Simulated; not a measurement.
Si2N: geometry relaxation

- system: Si2N (P4₂/mnm, 12 atoms in the cell)
- method: DFT PBEsol, scalar-relativistic, plane waves, PAW, no spin polarisation

The structure derives from a Materials Project entry. It belongs to a series of runs on one base structure; here: 8 of 8 Zr sites taken by Si, cell and atoms relaxed. Figures and captions count atoms from 1; the log counts them from 0 in places.

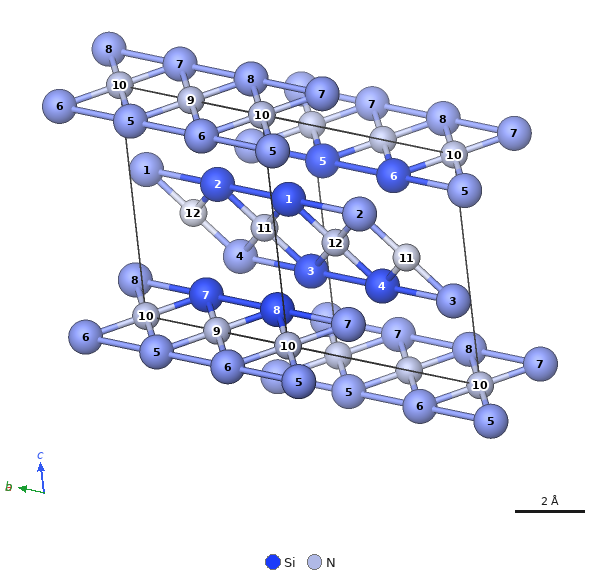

Figure 1. The input geometry (ball-and-stick view of the reduced cell, seen at an oblique angle; neighbours outside the cell are drawn fainter; atoms are numbered from 1 in the order of the input). An atom can appear more than once, as a periodic image.

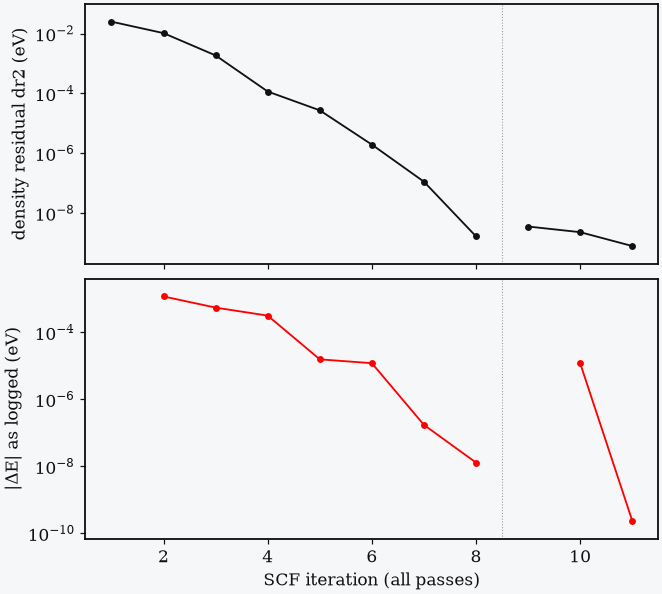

Figure 2. Convergence of the self-consistent field: density residual dr2 and size of the energy change against the SCF iteration. The dotted lines part the SCF passes of the relaxation: geometry steps, rejected trials and re-solves on a re-selected basis. The passes take 8 and 3 iterations.

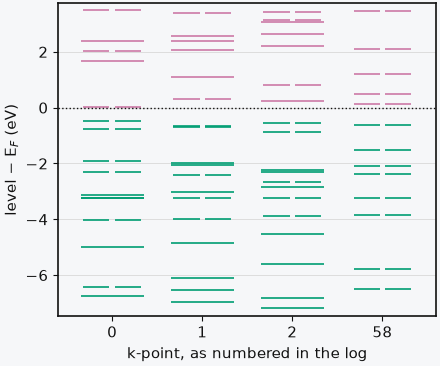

Figure 3. Kohn–Sham levels near the Fermi level (dotted) at the few k-points that the log prints; levels within 0.02 eV of each other stand side by side. The system is metallic on the full mesh.

The input that produced these results follows, with the program's output.

### The input
```yaml
crystal:
  lattice:
    - [-6.402496791, 0.0, 2.5440784705]
    - [6.402496791, 0.0, 2.5440784705]
    - [0.0, 6.402496791, -2.5440784705]
  atoms:
    - { symbol: Si, position: [0.0, 0.3505001608, 0.3505001608] }
    - { symbol: Si, position: [0.5, 0.8505001608, 0.3505001608] }
    - { symbol: Si, position: [0.0, 0.6494998392, 0.6494998392] }
    - { symbol: Si, position: [0.5, 0.1494998392, 0.6494998392] }
    - { symbol: Si, position: [0.8994998392, 0.75, 0.1494998392] }
    - { symbol: Si, position: [0.3994998392, 0.25, 0.1494998392] }
    - { symbol: Si, position: [0.6005001608, 0.75, 0.8505001608] }
    - { symbol: Si, position: [0.1005001608, 0.25, 0.8505001608] }
    - { symbol: "N", position: [0.5, 0.5, 0.0] }
    - { symbol: "N", position: [0.0, 0.0, 0.0] }
    - { symbol: "N", position: [0.25, 0.75, 0.5] }
    - { symbol: "N", position: [0.75, 0.25, 0.5] }
basis:
  ecutwfc: 420
kpoints:
  mp_grid: { grid: [8, 8, 8] }
hamiltonian:
  xc: pbesol
scf:
  occupations: { method: gaussian, width: 0.1 }
output:
  forces: true
  stress: true
  eigenvalues: true
relax:
  adjacent_minimum: "off"
  f_tol: 0.015
  max_steps: 60
  cell: { stress_tol: 0.15 }
```

Run as:
```bash
dft run input.yaml --threads 2 --pin off --max-ram 5120MiB --backend cpu --events-out ev --progress --plain --runs-dir out
```

### Log
```
Engine: dft, x86_64-unknown-linux-gnu
Pseudopotentials: kind: paw
Pseudopotential: Si, paw, valence charge 4, recommended cutoff 420 eV (normal), Si.paw
Pseudopotential: N, paw, valence charge 5, recommended cutoff 420 eV (normal), N.paw
Functional definition: PBEsol
  exchange = pbesol_x
  correlation = pbesol_c
Crystal: 12 atoms, lattice volume = 208.574 Å³
Basis set: ecut = 420 eV, 4125 PW (Γ), exchange–correlation on 96×96×96 points (8 copies of the dense FFT grid, shifted against one another)
Bands: 38, of which v1, the nominal top of the filled ones, is band 26 counted from 1 (25 counted from 0)
Symmetry: 32 space group operations
Space group: P42/mnm (ITA 136), of the structure as read, at distance tolerance 5.9e-5 Å
k-points: 59 of 512
Non-local potential: Si, projectors of the file, l = 0: 2, l = 1: 2, l = 2: 2
Non-local potential: N, projectors of the file, l = 0: 2, l = 1: 2, l = 2: 1
PAW form: soft (Blöchl's): semilocal exchange-correlation on the pseudo side does not see the compensation charge
PAW frozen core: Si, regenerated for the run's functional, and the local potential with it (the file was generated under x = pbe(κ = 0.804, μ = 0.2195149727645171), c = pbe(β = 0.06672455060314922))
PAW frozen core: N, regenerated for the run's functional, and the local potential with it (the file was generated under x = pbe(κ = 0.804, μ = 0.2195149727645171), c = pbe(β = 0.06672455060314922))
PAW one-centre angular grid: Si, 110 points (default); XC on 64 Gauss nodes
PAW one-centre angular grid: N, 110 points (default); XC on 64 Gauss nodes
Initial density: superposition of atomic densities (neutral atoms: chi_scale 0, normalization atom), corrected by the library's trained network
Initial wavefunctions: pseudopotential atomic-orbital guess
Functional: x = pbesol(κ = 0.804, μ = 0.12345679012345678), c = pbesol(β = 0.046)
SCF iter   1: F=—  HF=-6479.669894 eV  |F-HF|=—  |Δ(HF+E_count)|=         —  Δρ=5.64e-3  dr2=2.49e-2  ethr=1.77e-3  ⟨swp⟩=7.5  Hψ=11913  notcnv=0  defer=8
preconditioner: auto → Kerker (q_TF=auto, 2.164 Å⁻¹)  [metal: Δε(μ)=0.024 eV  Ē_g=8.811 eV  σ=0.100 eV  W_gap=0.13  n_scr=36 (ndim 8)  ℏωp=17.9 eV  f_vac=0.000  D(μ)=3.50/eV (n_scr^D=16)]
SCF iter   2: F=—  HF=-6479.671068 eV  |F-HF|=—  |Δ(HF+E_count)|=   1.17e-3  Δρ=3.00e-3  dr2=1.03e-2  ethr=4.79e-5  ⟨swp⟩=1.6  Hψ=3257  notcnv=0  defer=8
SCF iter   3: F=—  HF=-6479.671611 eV  |F-HF|=—  |Δ(HF+E_count)|=   5.43e-4  Δρ=1.09e-3  dr2=1.85e-3  ethr=1.99e-5  ⟨swp⟩=2.5  Hψ=3363  notcnv=0  defer=8
SCF iter   4: F=—  HF=-6479.671298 eV  |F-HF|=—  |Δ(HF+E_count)|=   3.13e-4  Δρ=2.44e-4  dr2=1.15e-4  ethr=3.55e-6  ⟨swp⟩=2.0  Hψ=3275  notcnv=0  defer=8
SCF iter   5: F=—  HF=-6479.671282 eV  |F-HF|=—  |Δ(HF+E_count)|=   1.55e-5  Δρ=7.06e-5  dr2=2.70e-5  ethr=2.22e-7  ⟨swp⟩=2.9  Hψ=3660  notcnv=0  defer=8
SCF iter   6: F=—  HF=-6479.671270 eV  |F-HF|=—  |Δ(HF+E_count)|=   1.19e-5  Δρ=1.96e-5  dr2=1.93e-6  ethr=5.20e-8  ⟨swp⟩=2.5  Hψ=3127  notcnv=0  defer=8
SCF iter   7: F=—  HF=-6479.671270 eV  |F-HF|=—  |Δ(HF+E_count)|=   1.71e-7  Δρ=5.09e-6  dr2=1.11e-7  ethr=3.72e-9  ⟨swp⟩=2.7  Hψ=3121  notcnv=0  defer=8
SCF iter   8: F=-6479.671270 eV  HF=-6479.671270 eV  |F-HF|=1.86e-10  |Δ(HF+E_count)|=   1.28e-8  Δρ=8.71e-7  dr2=1.65e-9  ethr=1.92e-10  ⟨swp⟩=10.2  Hψ=10502  notcnv=0
SCF 1 converged in 8 iterations: F = -6479.671270 eV  dr2 = 1.65e-9
  greatest PAW one-centre occupation: 0.803 electrons in one spin orbital (limit 2), on the N atom at site 11 (counted from 0), in its partial waves of l = 0
relax step   1: F+E_penalty+E_count = -6479.67127040 eV  Δ(F+E_penalty+E_count) = +0.000e0 eV  max|allowed force component| = 1.999e-3 eV/Å  Δτ_max = 0.0000 Å  P = -0.040 GPa  Ω = 208.574 Å³  (8 SCF iters, dr2 threshold 1.00e-7 eV, accepted)
Initial density: handed on by an earlier stage of this run
Initial wavefunctions: pseudopotential atomic-orbital guess (no wavefunctions were taken with the density)
iter 1 solved again at ethr=6.71e-7 eV; its pass at ethr=3.10e-3 eV (dr2=3.49e-4 eV) is discarded
SCF iter   1: F=—  HF=-6479.671282 eV  |F-HF|=—  |Δ(HF+E_count)|=         —  Δρ=1.59e-6  dr2=3.52e-9  ethr=6.71e-7  ⟨swp⟩=3.2  Hψ=17017  notcnv=0
eigensolver tolerance schedule: the retry pair's looser diagonalisation over-reported the residual by 99061.92 of it (diagonalisation noise at an unbounded share of the residual, at the tolerance the schedule requests for it); recorded, not acted on — ethr = c·dr2/N_el stays at c = 1.0e-1
preconditioner: auto → Kerker (q_TF=auto, 2.164 Å⁻¹)  [metal: Δε(μ)=0.038 eV  Ē_g=9.037 eV  σ=0.100 eV  W_gap=0.21  n_scr=36 (ndim 8)  ℏωp=18.1 eV  f_vac=0.000  D(μ)=3.51/eV (n_scr^D=16)]
SCF iter   2: F=—  HF=-6479.671270 eV  |F-HF|=—  |Δ(HF+E_count)|=   1.18e-5  Δρ=9.42e-7  dr2=2.28e-9  ethr=6.78e-12  ⟨swp⟩=4.0  Hψ=6114  notcnv=0
SCF iter   3: F=-6479.671270 eV  HF=-6479.671270 eV  |F-HF|=1.90e-10  |Δ(HF+E_count)|=  2.34e-10  Δρ=5.10e-7  dr2=7.84e-10  ethr=2.08e-12  ⟨swp⟩=6.2  Hψ=10391  notcnv=0
SCF 2 converged in 3 iterations: F = -6479.671270 eV  dr2 = 7.84e-10
relax step   2: F+E_penalty+E_count = -6479.67127040 eV  Δ(F+E_penalty+E_count) = -6.094e-11 eV  max|allowed force component| = 2.002e-3 eV/Å  Δτ_max = 0.0000 Å  P = -0.040 GPa  Ω = 208.574 Å³  stress off target by 7.19e-2 GPa  SCF on the basis re-selected at this cell (its energy is not comparable with the rows above)  (3 SCF iters)
basis re-selected at this cell: Δ(F+E_penalty+E_count) = -6.094e-11 eV, ΔP = -0.000 GPa vs the last step (what re-selecting the basis moved, of the pressure what is left beyond the Pulay correction that the steps carried, after the strain that the cell walked since its last selection, with what the two solves' SCF thresholds leave and, on support functions, any second-order correction that the steps lacked; it is no measure of the basis error at this ecutwfc). This SCF's stress stands 7.19e-2 GPa from its target on what of the cell is left free (relax.cell.stress_tol is 1.50e-1 GPa) and its largest allowed force component is 2.00e-3 eV/Å (relax.f_tol is 1.50e-2 eV/Å): within both
SCF converged after 3 iterations
Free energy (F): -6479.671270 eV
Harris-Foulkes:  -6479.671270 eV  (|F-HF|=1.90e-10)
Internal energy: -6479.653736 eV  (E = F + TS)
E sigma→0 (E₀):  -6479.662503 eV
Entropy (-TS):   -0.017534 eV (-1.461 meV/atom)
Fermi energy:    5.806438 eV
--- Per-component energies (eV) ---
  E_band       = -67.190317
  E_kinetic    = 845.813096
  E_local      = -1931.648370  (includes V_loc(G=0)·N_el)
  E_nonlocal   = 390.427467
  E_hartree    = 697.333070
  E_xc         = -673.329498
  E_vxc        = -675.078855  (∫ρ·V_xc dr)
  E_paw        = -4475.883337  (= ΣΔE_a)
  E_vpaw       = -91.369093  (= ΣTr[D̂ρ^β])
  E_aug_tail   = 0.000450  (compensation charges beyond the density's cutoff)
  E_ewald      = -1332.731495
  E_core_change = 0.364881  (= ΣΔE_core)
  E_smearing   = -0.017534  (= −TS)
  E_closure    = -0.000000  (closes the sum)
  Σ components = -6479.671270   (vs F -6479.671270, Δ=0.00e0)
--- Forces (eV/Å), atoms counted from 1 ---
  atom   1  Si     0.00200246     0.00200246     0.00000000
  atom   2  Si     0.00200246     0.00200246     0.00000000
  atom   3  Si    -0.00200246    -0.00200246    -0.00000000
  atom   4  Si    -0.00200246    -0.00200246    -0.00000000
  atom   5  Si     0.00200246    -0.00200246    -0.00000000
  atom   6  Si     0.00200246    -0.00200246    -0.00000000
  atom   7  Si    -0.00200246     0.00200246    -0.00000000
  atom   8  Si    -0.00200246     0.00200246    -0.00000000
  atom   9  N      0.00000000     0.00000000    -0.00000000
  atom  10  N      0.00000000     0.00000000    -0.00000000
  atom  11  N      0.00000000    -0.00000000     0.00000000
  atom  12  N      0.00000000     0.00000000     0.00000000
  max |Σ_I F_I| component: 1.73e-18 eV/Å
--- Stress (GPa, compression-positive) ---
       -0.071868       0.000000       0.000000
        0.000000      -0.071868      -0.000000
       -0.000000       0.000000       0.022259
  P = ⅓ Tr σ = -0.0405 GPa (-0.405 kbar)
--- Band table (eV; the first three rows and the last of 59) ---
  k-point 0: bands = ["-12.8724", "-12.7127", "-10.1362", "-10.1362", "-5.1101", "-5.1101", "-5.0804", "-5.0804", "-2.2022", "-2.2022", "-0.9446", "-0.6117", "-0.6117", "0.8075", "1.7702", "1.7702", "2.5607", "2.5813", "2.6709", "3.5068", "3.5068", "3.9015", "3.9015", "5.0528", "5.0528", "5.3417", "5.3417", "5.8177", "5.8177", "7.4637", "7.8274", "7.8274", "8.1950", "9.2914", "9.2914", "9.7361", "9.7361", "10.6946"]
  k-point 1: bands = ["-12.8663", "-12.7188", "-10.1363", "-10.1363", "-5.1103", "-5.1091", "-5.0811", "-5.0811", "-2.1993", "-2.1993", "-1.1575", "-0.7432", "-0.2956", "0.9654", "1.8110", "1.8110", "2.5617", "2.5805", "2.7714", "3.4036", "3.4036", "3.7495", "3.8168", "5.1153", "5.1153", "5.1592", "5.1592", "6.1084", "6.1084", "6.8872", "7.8769", "8.1854", "8.3914", "9.1921", "9.1921", "9.5846", "9.5846", "10.8139"]
  k-point 2: bands = ["-12.8490", "-12.7361", "-10.1365", "-10.1365", "-5.1103", "-5.1071", "-5.0832", "-5.0832", "-2.1929", "-2.1929", "-1.3662", "-1.0066", "0.2156", "1.2857", "1.9274", "1.9274", "2.5639", "2.5783", "2.9697", "3.1566", "3.1566", "3.4954", "3.5804", "4.9414", "4.9414", "5.2514", "5.2514", "6.0600", "6.6309", "6.6309", "8.0171", "8.4461", "8.8880", "8.9310", "8.9310", "9.2382", "9.2382", "10.6893"]
  k-point 58: bands = ["-12.7903", "-12.7903", "-10.1377", "-10.1377", "-5.1858", "-5.1858", "-5.0848", "-5.0848", "-2.1841", "-2.1841", "-0.6809", "-0.6809", "0.0220", "0.0220", "1.9638", "1.9638", "2.5713", "2.5713", "3.4459", "3.4459", "3.7001", "3.7001", "4.2974", "4.2974", "5.1852", "5.1852", "5.9359", "5.9359", "6.2895", "6.2895", "7.0265", "7.0265", "7.9019", "7.9019", "9.2556", "9.2556", "9.5907", "9.5907"]
--- Relaxed structure (1 steps of the walk, 1 accepted, 1 SCFs on fresh bases) ---
  F+E_penalty+E_count = -6479.67127040 eV   max|allowed force component| = 2.002e-3 eV/Å   (the final SCF, on the basis selected at the relaxed cell)
  cell:  # Å, volume = 208.5736 Å³
    - [-6.402496791, 0.0, 2.5440784705]
    - [6.402496791, 0.0, 2.5440784705]
    - [0.0, 6.402496791, -2.5440784705]
  atoms:
    - { symbol: Si, position: [0.0, 0.3505001608, 0.3505001608] }
    - { symbol: Si, position: [0.4999999999999999, 0.8505001608, 0.3505001608] }
    - { symbol: Si, position: [0.0, 0.6494998392, 0.6494998392] }
    - { symbol: Si, position: [0.5, 0.14949983919999998, 0.6494998392] }
    - { symbol: Si, position: [0.8994998392, 0.75, 0.1494998392] }
    - { symbol: Si, position: [0.3994998392, 0.25, 0.1494998392] }
    - { symbol: Si, position: [0.6005001608, 0.75, 0.8505001608] }
    - { symbol: Si, position: [0.10050016080000002, 0.25, 0.8505001608] }
    - { symbol: N, position: [0.5, 0.5, 0.0] }
    - { symbol: N, position: [0.0, 0.0, 0.0] }
    - { symbol: N, position: [0.25, 0.75, 0.5] }
    - { symbol: N, position: [0.75, 0.25, 0.5] }
```

### Trajectory as extended XYZ (Å, eV, eV/Å), 2 frames, from step=1 to step=2
```
12
Lattice="-6.4025 0.0000 2.5441 6.4025 0.0000 2.5441 0.0000 6.4025 -2.5441" Properties=species:S:1:pos:R:3:forces:R:3 step=1 energy=-6479.67127 pressure_GPa=-0.04
Si    2.2441    2.2441    0.0000    0.0020   0.0020   0.0000
Si    2.2441    2.2441    2.5441    0.0020   0.0020   0.0000
Si    4.1584    4.1584    0.0000   -0.0020  -0.0020   0.0000
Si   -2.2441    4.1584    0.0000   -0.0020  -0.0020   0.0000
Si   -0.9572    0.9572    3.8161    0.0020  -0.0020   0.0000
Si   -0.9572    0.9572    1.2720    0.0020  -0.0020   0.0000
Si    0.9572    5.4453    1.2720   -0.0020   0.0020   0.0000
Si    0.9572    5.4453   -1.2720   -0.0020   0.0020   0.0000
N     0.0000    0.0000    2.5441    0.0000   0.0000   0.0000
N     0.0000    0.0000    0.0000    0.0000   0.0000   0.0000
N     3.2012    3.2012    1.2720    0.0000   0.0000   0.0000
N    -3.2012    3.2012    1.2720    0.0000   0.0000   0.0000
12
Lattice="-6.4025 0.0000 2.5441 6.4025 0.0000 2.5441 0.0000 6.4025 -2.5441" Properties=species:S:1:pos:R:3:forces:R:3 step=2 energy=-6479.67127 pressure_GPa=-0.04
Si    2.2441    2.2441    0.0000    0.0020   0.0020   0.0000
Si    2.2441    2.2441    2.5441    0.0020   0.0020   0.0000
Si    4.1584    4.1584    0.0000   -0.0020  -0.0020   0.0000
Si   -2.2441    4.1584    0.0000   -0.0020  -0.0020   0.0000
Si   -0.9572    0.9572    3.8161    0.0020  -0.0020   0.0000
Si   -0.9572    0.9572    1.2720    0.0020  -0.0020   0.0000
Si    0.9572    5.4453    1.2720   -0.0020   0.0020   0.0000
Si    0.9572    5.4453   -1.2720   -0.0020   0.0020   0.0000
N     0.0000    0.0000    2.5441    0.0000   0.0000   0.0000
N     0.0000    0.0000    0.0000    0.0000   0.0000   0.0000
N     3.2012    3.2012    1.2720    0.0000   0.0000   0.0000
N    -3.2012    3.2012    1.2720    0.0000   0.0000   0.0000
```

### Summary

```csv
quantity,value
outcome,converged
space group (tolerance 0.01 Å),P4₂/mnm (136)
electrons treated,52
free energy,−6479.6713 eV
Fermi energy,5.806 eV
gap on the k-point mesh,none (metallic)
pressure,−0.04 GPa
final volume,208.57 Å³
largest force (length of the vector) at the end,0.003 eV/Å
final cell,"a = 6.889 Å, b = 6.889 Å, c = 6.889 Å, α = 97.84°, β = 97.84°, γ = 136.66°"
hardware,"2 threads of Intel Xeon (Sapphire Rapids), 32 GiB of memory available, shared host"
wall time,20 s (CPU time 40 s)
peak memory,0.78 GiB
```
